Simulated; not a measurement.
# The band structure of BN

BN, hexagonal, space group P6₃mc (No. 186), with a = 2.555 Å and c = 4.225 Å. These bands were taken from an r²SCAN calculation by the program (a plane-wave cutoff of 500 eV and 12 × 12 × 6 k-points). Dots are the computed points. Zero is the top of the valence band.

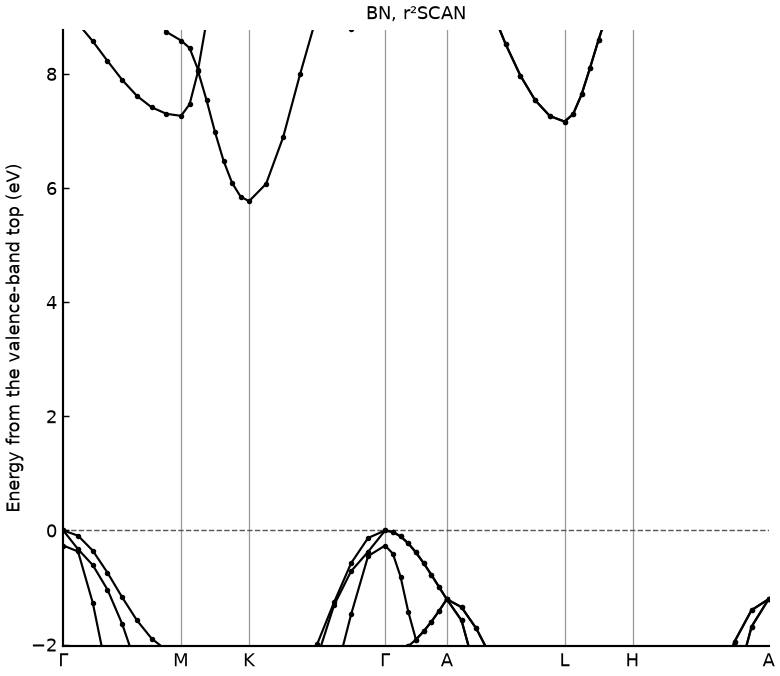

Along this path the valence-band top lies at Γ and the conduction-band bottom at K. That makes an indirect gap of 5.77 eV. Vertical transitions start at 8.93 eV, between Γ and M (about 25 % of the way from Γ).

Run times and hardware (r2SCAN, BN, 4 atoms, k-mesh 12×12×6, cutoff 500 eV), all on 2 threads of Arm Neoverse V2, shared host:

| run | dense mesh | wall time |
| --- | --- | --- |
| SCF | – | 2.9 s |
| SCF, dense-mesh levels and bands, from a saved state | 24×24×12 | 12 s |
